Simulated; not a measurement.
## LaCoC2: geometry relaxation (part 1 of 3)

System: LaCoC2 (8 atoms in the cell).
Method: DFT, PBE, plane waves, PAW, Ueff = 20 eV on La f, no spin polarisation.

The structure derives from a Materials Project entry. Some settings of this run were made unusual or wrong on purpose. Figures and captions count atoms from 1; the log counts them from 0 in places.

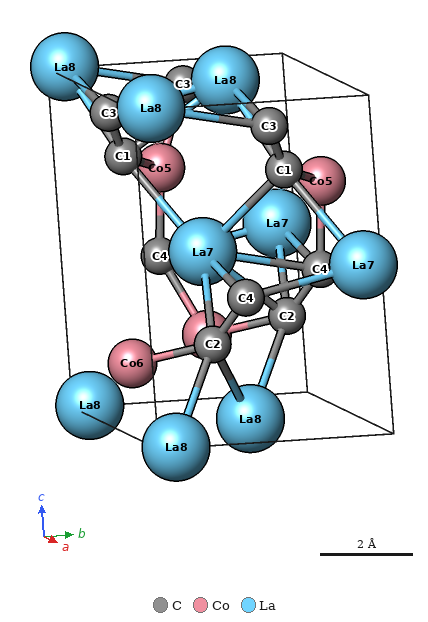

*The starting structure (ball-and-stick view of the cell 2 times as large as that of the calculation, set on its symmetry axes, seen slightly off an axis; atoms are numbered from 1 in the order of the input). An atom can appear more than once, as a periodic image.*

Input
```yaml
crystal:
  lattice:
    - [2.73790095, -2.73973772, 0.0]
    - [2.73790095, 2.73973772, 0.0]
    - [-1.59582836, 0.0, 7.25945235]
  atoms:
    - { symbol: C, position: [0.15152072, 0.50834377, 0.77371886] }
    - { symbol: C, position: [0.50834377, 0.15152072, 0.27371886] }
    - { symbol: C, position: [0.40507093, 0.55796198, 0.92575803] }
    - { symbol: C, position: [0.55796198, 0.40507093, 0.42575803] }
    - { symbol: Co, position: [0.6290031, 0.48468441, 0.69523063] }
    - { symbol: Co, position: [0.48468441, 0.6290031, 0.19523063] }
    - { symbol: La, position: [0.0736103, 0.9238038, 0.50229348] }
    - { symbol: La, position: [0.9238038, 0.0736103, 0.00229348] }
basis:
  ecutwfc: 420
kpoints:
  mp_grid: { grid: [8, 8, 4] }
hamiltonian:
  xc: pbe
  hubbard: { sites: [{ species: La, l: f, u_eff: 20.0 }] }
scf:
  occupations: { method: gaussian, width: 0.05 }
  max_iter: 80
output:
  forces: true
  eigenvalues: true
  stress: true
relax:
  adjacent_minimum: "off"
  f_tol: 0.005
  max_steps: 80
  cell: { stress_tol: 0.05 }
```

Command:
```bash
dft run input.yaml --threads 8 --pin off --max-ram 14336MiB --backend cpu --events-out ev --progress --plain --runs-dir out
```

What the program printed
```
The last accepted step is kept in [file] (removed where the run ends without a failure and the disk answers)
C: projections on atomic orbitals take those of the free atom [He] 2s2 2p2, of charge +0.00 (hamiltonian.pseudopotentials.projection_atoms); the dataset's partial waves leave at most 3.7e-9 of an orbital's norm unspanned inside its sphere
Co: projections on atomic orbitals take those of the free atom [Ne] 3s2 3p6 3d7 4s2, of charge +0.00 (hamiltonian.pseudopotentials.projection_atoms); the dataset's partial waves leave at most 1.4e-6 of an orbital's norm unspanned inside its sphere
La: projections on atomic orbitals take those of the free atom [Kr 4d10] 4f0 5s2 5p6 5d1 6s2, of charge +0.00 (hamiltonian.pseudopotentials.projection_atoms); the dataset's partial waves leave at most 1.9e-5 of an orbital's norm unspanned inside its sphere
Engine: dft, x86_64-unknown-linux-gnu
Pseudopotentials: kind: paw
Pseudopotential: C, paw, valence charge 4, recommended cutoff 420 eV (normal), C.paw
Pseudopotential: Co, paw, valence charge 17, recommended cutoff 420 eV (normal), Co.paw
Pseudopotential: La, paw, valence charge 11, recommended cutoff 420 eV (normal), La.paw
Functional definition: PBE
  parameter kappa = 0.804
  parameter beta = 0.06672455060314922
  exchange = pbe_x(kappa = kappa, mu = beta*pi^2/3)
  correlation = pbe_c(beta = beta)
Crystal: 8 atoms, lattice volume = 108.908 Å³
Basis set: ecut = 420 eV, 2145 PW (Γ), exchange–correlation on 54×54×100 points (8 copies of the dense FFT grid, shifted against one another)
Bands: 44, of which v1, the nominal top of the filled ones, is band 36 counted from 1 (35 counted from 0)
Symmetry: 2 space group operations
Space group: Cc (ITA 9), of the structure as read, at distance tolerance 4.8e-5 Å
k-points: 78 of 256 (time reversal used)
Non-local potential: C, projectors of the file, l = 0: 2, l = 1: 2, l = 2: 1
Non-local potential: Co, projectors of the file, l = 0: 3, l = 1: 2, l = 2: 3, l = 3: 1
Non-local potential: La, projectors of the file, l = 0: 3, l = 1: 2, l = 2: 2, l = 3: 3
PAW form: soft (Blöchl's): semilocal exchange-correlation on the pseudo side does not see the compensation charge
PAW one-centre angular grid: C, 110 points (default); XC on 64 Gauss nodes
PAW one-centre angular grid: Co, 590 points (default); XC on 64 Gauss nodes
PAW one-centre angular grid: La, 590 points (default); XC on 64 Gauss nodes
Initial density: superposition of atomic densities (chi_scale 0.1, normalization cell, long waves of neutral atoms under a Hubbard term (reshape's long-wave potential 0.00 eV rms, cloud 2.83 Å wide))
Initial wavefunctions: pseudopotential atomic-orbital guess
Functional: x = pbe(κ = 0.804, μ = 0.2195149727645171), c = pbe(β = 0.06672455060314922)
SCF iter   1: F=—  HF=-23757.799604 eV  |F-HF|=—  |Δ(HF+E_count)|=         —  Δρ=7.94e-2  dr2=4.78e0  ethr=3.10e-3  ⟨swp⟩=7.7  Hψ=17737  notcnv=0  defer=11
preconditioner: auto → Kerker (q_TF=auto, 2.546 Å⁻¹)  [metal: Δε(μ)=0.014 eV  Ē_g=9.848 eV  σ=0.050 eV  W_gap=0.16  n_scr=30 (ndim 8)  ℏωp=25.7 eV  f_vac=0.000  D(μ)=1.17/eV (n_scr^D=2)]
SCF iter   2: F=—  HF=-23757.379558 eV  |F-HF|=—  |Δ(HF+E_count)|=   4.20e-1  Δρ=8.30e-2  dr2=7.24e0  ethr=3.10e-3  ⟨swp⟩=4.0  Hψ=8886  notcnv=0  defer=235
preconditioner: auto → Resta (q_TF=auto, 2.546 Å⁻¹)  ε∞=7.9  [insulator: Δε(μ)=0.111 eV  Ē_g=9.784 eV  σ=0.050 eV  W_gap=0.88  n_scr=30 (ndim 8)  ℏωp=25.7 eV  f_vac=0.000  D(μ)=0.18/eV (n_scr^D=0)  ε∞_Penn≈7.9]
SCF iter   3: F=—  HF=-23757.311559 eV  |F-HF|=—  |Δ(HF+E_count)|=   6.80e-2  Δρ=1.03e-1  dr2=7.48e0  ethr=3.10e-3  ⟨swp⟩=4.3  Hψ=6845  notcnv=0  defer=241
SCF iter   4: F=—  HF=-23756.662385 eV  |F-HF|=—  |Δ(HF+E_count)|=   6.49e-1  Δρ=1.47e-2  dr2=3.01e-1  ethr=3.10e-3  ⟨swp⟩=3.3  Hψ=6428  notcnv=0  defer=231
SCF iter   5: F=—  HF=-23756.616919 eV  |F-HF|=—  |Δ(HF+E_count)|=   4.55e-2  Δρ=4.75e-3  dr2=1.91e-2  ethr=4.18e-4  ⟨swp⟩=3.0  Hψ=5726  notcnv=0  defer=227
SCF iter   6: F=—  HF=-23756.619600 eV  |F-HF|=—  |Δ(HF+E_count)|=   2.68e-3  Δρ=5.53e-3  dr2=3.12e-2  ethr=2.66e-5  ⟨swp⟩=2.4  Hψ=5741  notcnv=0  defer=227
SCF iter   7: F=—  HF=-23756.618656 eV  |F-HF|=—  |Δ(HF+E_count)|=   9.44e-4  Δρ=8.65e-4  dr2=1.15e-3  ethr=2.66e-5  ⟨swp⟩=2.7  Hψ=4707  notcnv=0  defer=227
SCF iter   8: F=—  HF=-23756.618611 eV  |F-HF|=—  |Δ(HF+E_count)|=   4.53e-5  Δρ=4.61e-4  dr2=2.31e-4  ethr=1.60e-6  ⟨swp⟩=2.9  Hψ=6366  notcnv=0  defer=225
SCF iter   9: F=—  HF=-23756.618647 eV  |F-HF|=—  |Δ(HF+E_count)|=   3.57e-5  Δρ=5.17e-4  dr2=2.20e-4  ethr=3.21e-7  ⟨swp⟩=2.3  Hψ=5197  notcnv=0  defer=225
SCF iter  10: F=—  HF=-23756.618636 eV  |F-HF|=—  |Δ(HF+E_count)|=   1.07e-5  Δρ=5.92e-5  dr2=2.88e-6  ethr=3.05e-7  ⟨swp⟩=2.1  Hψ=3932  notcnv=0  defer=225
SCF iter  11: F=—  HF=-23756.618630 eV  |F-HF|=—  |Δ(HF+E_count)|=   5.95e-6  Δρ=6.12e-5  dr2=3.37e-6  ethr=4.00e-9  ⟨swp⟩=3.1  Hψ=7331  notcnv=0  defer=225
SCF iter  12: F=—  HF=-23756.618630 eV  |F-HF|=—  |Δ(HF+E_count)|=   1.66e-7  Δρ=2.19e-5  dr2=3.74e-7  ethr=4.00e-9  ⟨swp⟩=2.8  Hψ=4442  notcnv=0  defer=225
SCF iter  13: F=-23756.618630 eV  HF=-23756.618630 eV  |F-HF|=9.17e-10  |Δ(HF+E_count)|=   2.32e-8  Δρ=2.08e-6  dr2=3.55e-9  ethr=1.39e-10  ⟨swp⟩=15.3  Hψ=19734  notcnv=0
SCF 1 converged in 13 iterations: F = -23756.618630 eV  dr2 = 3.55e-9
  greatest PAW one-centre occupation: 1.000 electrons in one spin orbital (limit 2), on the Co atom at site 5 (counted from 0), in its partial waves of l = 1
relax step   1: F+E_penalty+E_count = -23756.61862997 eV  Δ(F+E_penalty+E_count) = +0.000e0 eV  max|allowed force component| = 6.330e-2 eV/Å  Δτ_max = 0.0000 Å  P = +4.669 GPa  Ω = 108.908 Å³  (13 SCF iters, dr2 threshold 1.00e-7 eV, accepted)
Crystal: 8 atoms, lattice volume = 113.002 Å³
Basis set: ecut = 420 eV, 2223 PW (Γ), exchange–correlation on 54×54×100 points (8 copies of the dense FFT grid, shifted against one another)
Initial density: handed on by an earlier stage of this run
Initial wavefunctions: those handed on with the density
iter 1 solved again at ethr=2.58e-4 eV; its pass at ethr=3.10e-3 eV (dr2=1.86e-1 eV) is discarded
SCF iter   1: F=—  HF=-23756.676738 eV  |F-HF|=—  |Δ(HF+E_count)|=         —  Δρ=1.41e-2  dr2=1.94e-1  ethr=2.58e-4  ⟨swp⟩=2.7  Hψ=20313  notcnv=0
preconditioner: auto → Kerker (q_TF=auto, 2.531 Å⁻¹)  [metal: Δε(μ)=0.011 eV  Ē_g=9.516 eV  σ=0.050 eV  W_gap=0.12  n_scr=30 (ndim 8)  ℏωp=25.2 eV  f_vac=0.000  D(μ)=2.04/eV (n_scr^D=12)]
SCF iter   2: F=—  HF=-23756.721559 eV  |F-HF|=—  |Δ(HF+E_count)|=   4.48e-2  Δρ=3.37e-2  dr2=9.93e-1  ethr=2.58e-4  ⟨swp⟩=3.6  Hψ=6419  notcnv=0  recentre
SCF iter   3: F=—  HF=-23756.659241 eV  |F-HF|=—  |Δ(HF+E_count)|=   6.23e-2  Δρ=3.76e-3  dr2=1.92e-2  ethr=2.58e-4  ⟨swp⟩=3.1  Hψ=5871  notcnv=0  defer=222
SCF iter   4: F=—  HF=-23756.655659 eV  |F-HF|=—  |Δ(HF+E_count)|=   3.58e-3  Δρ=8.32e-4  dr2=1.49e-3  ethr=2.67e-5  ⟨swp⟩=2.3  Hψ=4883  notcnv=0  defer=222
SCF iter   5: F=—  HF=-23756.655528 eV  |F-HF|=—  |Δ(HF+E_count)|=   1.31e-4  Δρ=2.02e-3  dr2=3.64e-3  ethr=2.07e-6  ⟨swp⟩=3.8  Hψ=7563  notcnv=0  defer=222
SCF iter   6: F=—  HF=-23756.655297 eV  |F-HF|=—  |Δ(HF+E_count)|=   2.30e-4  Δρ=8.15e-4  dr2=5.85e-4  ethr=2.07e-6  ⟨swp⟩=2.9  Hψ=4554  notcnv=0  defer=222
SCF iter   7: F=—  HF=-23756.655270 eV  |F-HF|=—  |Δ(HF+E_count)|=   2.73e-5  Δρ=7.68e-5  dr2=7.47e-6  ethr=8.12e-7  ⟨swp⟩=2.2  Hψ=4200  notcnv=0  defer=222
SCF iter   8: F=—  HF=-23756.655268 eV  |F-HF|=—  |Δ(HF+E_count)|=   2.46e-6  Δρ=7.48e-5  dr2=3.95e-6  ethr=1.04e-8  ⟨swp⟩=3.0  Hψ=7069  notcnv=0  defer=222
SCF iter   9: F=—  HF=-23756.655268 eV  |F-HF|=—  |Δ(HF+E_count)|=   2.05e-8  Δρ=3.81e-5  dr2=1.33e-6  ethr=5.48e-9  ⟨swp⟩=1.7  Hψ=3524  notcnv=0  defer=222
SCF iter  10: F=-23756.655267 eV  HF=-23756.655267 eV  |F-HF|=2.24e-7  |Δ(HF+E_count)|=   4.54e-8  Δρ=1.77e-5  dr2=2.69e-7  ethr=1.11e-9  ⟨swp⟩=12.3  Hψ=18029  notcnv=0
SCF 2 converged in 10 iterations: F = -23756.655267 eV  dr2 = 2.69e-7
  greatest PAW one-centre occupation: 1.000 electrons in one spin orbital (limit 2), on the Co atom at site 4 (counted from 0), in its partial waves of l = 1
relax step   2: F+E_penalty+E_count = -23756.65526726 eV  Δ(F+E_penalty+E_count) = -3.664e-2 eV  max|allowed force component| = 1.777e-1 eV/Å  Δτ_max = 0.0296 Å  P = -0.906 GPa  Ω = 113.002 Å³  energy of the carried Pulay correction = -5.587e-3 eV  (10 SCF iters, dr2 threshold 8.00e-7 eV, accepted)
Crystal: 8 atoms, lattice volume = 112.392 Å³
Basis set: ecut = 420 eV, 2215 PW (Γ), exchange–correlation on 54×54×100 points (8 copies of the dense FFT grid, shifted against one another)
iter 1 solved again at ethr=1.61e-5 eV; its pass at ethr=3.10e-3 eV (dr2=1.16e-2 eV) is discarded
SCF iter   1: F=—  HF=-23756.665819 eV  |F-HF|=—  |Δ(HF+E_count)|=         —  Δρ=3.26e-3  dr2=9.95e-3  ethr=1.61e-5  ⟨swp⟩=3.1  Hψ=20301  notcnv=0
preconditioner: auto → Kerker (q_TF=auto, 2.533 Å⁻¹)  [metal: Δε(μ)=0.012 eV  Ē_g=9.547 eV  σ=0.050 eV  W_gap=0.13  n_scr=30 (ndim 8)  ℏωp=25.3 eV  f_vac=0.000  D(μ)=1.90/eV (n_scr^D=12)]
SCF iter   2: F=—  HF=-23756.665543 eV  |F-HF|=—  |Δ(HF+E_count)|=   2.76e-4  Δρ=5.09e-3  dr2=2.24e-2  ethr=1.38e-5  ⟨swp⟩=3.2  Hψ=5550  notcnv=0  recentre
SCF iter   3: F=—  HF=-23756.664684 eV  |F-HF|=—  |Δ(HF+E_count)|=   8.58e-4  Δρ=2.65e-3  dr2=6.74e-3  ethr=1.38e-5  ⟨swp⟩=3.1  Hψ=5335  notcnv=0
SCF iter   4: F=—  HF=-23756.663731 eV  |F-HF|=—  |Δ(HF+E_count)|=   9.54e-4  Δρ=8.68e-4  dr2=1.09e-3  ethr=9.35e-6  ⟨swp⟩=1.9  Hψ=4298  notcnv=0
SCF iter   5: F=—  HF=-23756.663406 eV  |F-HF|=—  |Δ(HF+E_count)|=   3.25e-4  Δρ=3.64e-4  dr2=1.03e-4  ethr=1.51e-6  ⟨swp⟩=3.1  Hψ=6785  notcnv=0
SCF iter   6: F=—  HF=-23756.663401 eV  |F-HF|=—  |Δ(HF+E_count)|=   4.55e-6  Δρ=1.14e-4  dr2=1.34e-5  ethr=1.44e-7  ⟨swp⟩=2.9  Hψ=5589  notcnv=0
SCF iter   7: F=—  HF=-23756.663401 eV  |F-HF|=—  |Δ(HF+E_count)|=   7.00e-8  Δρ=9.20e-5  dr2=7.70e-6  ethr=1.86e-8  ⟨swp⟩=2.1  Hψ=5671  notcnv=0
SCF iter   8: F=-23756.663400 eV  HF=-23756.663401 eV  |F-HF|=4.14e-7  |Δ(HF+E_count)|=   3.78e-7  Δρ=2.61e-5  dr2=6.00e-7  ethr=1.11e-9  ⟨swp⟩=7.8  Hψ=19699  notcnv=0
SCF 3 converged in 8 iterations: F = -23756.663400 eV  dr2 = 6.00e-7
relax step   3: F+E_penalty+E_count = -23756.66340032 eV  Δ(F+E_penalty+E_count) = -8.133e-3 eV  max|allowed force component| = 1.181e-1 eV/Å  Δτ_max = 0.0277 Å  P = -0.131 GPa  Ω = 112.392 Å³  energy of the carried Pulay correction = -4.768e-3 eV  (8 SCF iters, dr2 threshold 8.00e-7 eV, accepted)
Crystal: 8 atoms, lattice volume = 112.475 Å³
iter 1 solved again at ethr=8.22e-6 eV; its pass at ethr=3.10e-3 eV (dr2=5.92e-3 eV) is discarded
SCF iter   1: F=—  HF=-23756.663598 eV  |F-HF|=—  |Δ(HF+E_count)|=         —  Δρ=2.69e-3  dr2=5.20e-3  ethr=8.22e-6  ⟨swp⟩=3.1  Hψ=17059  notcnv=0
preconditioner: auto → Kerker (q_TF=auto, 2.533 Å⁻¹)  [metal: Δε(μ)=0.020 eV  Ē_g=9.548 eV  σ=0.050 eV  W_gap=0.21  n_scr=30 (ndim 8)  ℏωp=25.2 eV  f_vac=0.000  D(μ)=1.67/eV (n_scr^D=6)]
SCF iter   2: F=—  HF=-23756.662969 eV  |F-HF|=—  |Δ(HF+E_count)|=   6.29e-4  Δρ=2.76e-3  dr2=6.58e-3  ethr=7.22e-6  ⟨swp⟩=2.8  Hψ=4881  notcnv=0
SCF iter   3: F=—  HF=-23756.663042 eV  |F-HF|=—  |Δ(HF+E_count)|=   7.30e-5  Δρ=3.38e-3  dr2=9.69e-3  ethr=7.22e-6  ⟨swp⟩=3.0  Hψ=4697  notcnv=0
SCF iter   4: F=—  HF=-23756.662253 eV  |F-HF|=—  |Δ(HF+E_count)|=   7.89e-4  Δρ=4.17e-4  dr2=2.14e-4  ethr=7.22e-6  ⟨swp⟩=2.1  Hψ=4359  notcnv=0
SCF iter   5: F=—  HF=-23756.662200 eV  |F-HF|=—  |Δ(HF+E_count)|=   5.21e-5  Δρ=9.13e-5  dr2=6.72e-6  ethr=2.97e-7  ⟨swp⟩=3.0  Hψ=6225  notcnv=0
SCF iter   6: F=—  HF=-23756.662201 eV  |F-HF|=—  |Δ(HF+E_count)|=   1.90e-7  Δρ=9.71e-5  dr2=8.34e-6  ethr=9.34e-9  ⟨swp⟩=3.1  Hψ=6724  notcnv=0
SCF iter   7: F=—  HF=-23756.662200 eV  |F-HF|=—  |Δ(HF+E_count)|=   5.13e-7  Δρ=4.55e-5  dr2=1.73e-6  ethr=9.34e-9  ⟨swp⟩=2.3  Hψ=4860  notcnv=0
SCF iter   8: F=-23756.662200 eV  HF=-23756.662200 eV  |F-HF|=5.80e-8  |Δ(HF+E_count)|=   1.00e-7  Δρ=8.56e-6  dr2=9.54e-8  ethr=1.11e-9  ⟨swp⟩=8.1  Hψ=17614  notcnv=0
SCF 4 converged in 8 iterations: F = -23756.662200 eV  dr2 = 9.54e-8
relax step   4: F+E_penalty+E_count = -23756.66219996 eV  Δ(F+E_penalty+E_count) = +1.200e-3 eV  max|allowed force component| = 1.126e-1 eV/Å  Δτ_max = 0.0140 Å  P = +0.027 GPa  Ω = 112.475 Å³  energy of the carried Pulay correction = -4.880e-3 eV  (8 SCF iters, dr2 threshold 8.00e-7 eV, rejected (line search))
Crystal: 8 atoms, lattice volume = 112.332 Å³
iter 1 solved again at ethr=4.36e-6 eV; its pass at ethr=3.10e-3 eV (dr2=3.14e-3 eV) is discarded
```

The run behind this (8 atoms in its input) took 1.9 min of wall time on 8 threads of AMD EPYC 7R43 (Zen 3), with a peak memory of 1.1 GiB. The host was shared, and the program was a development build.
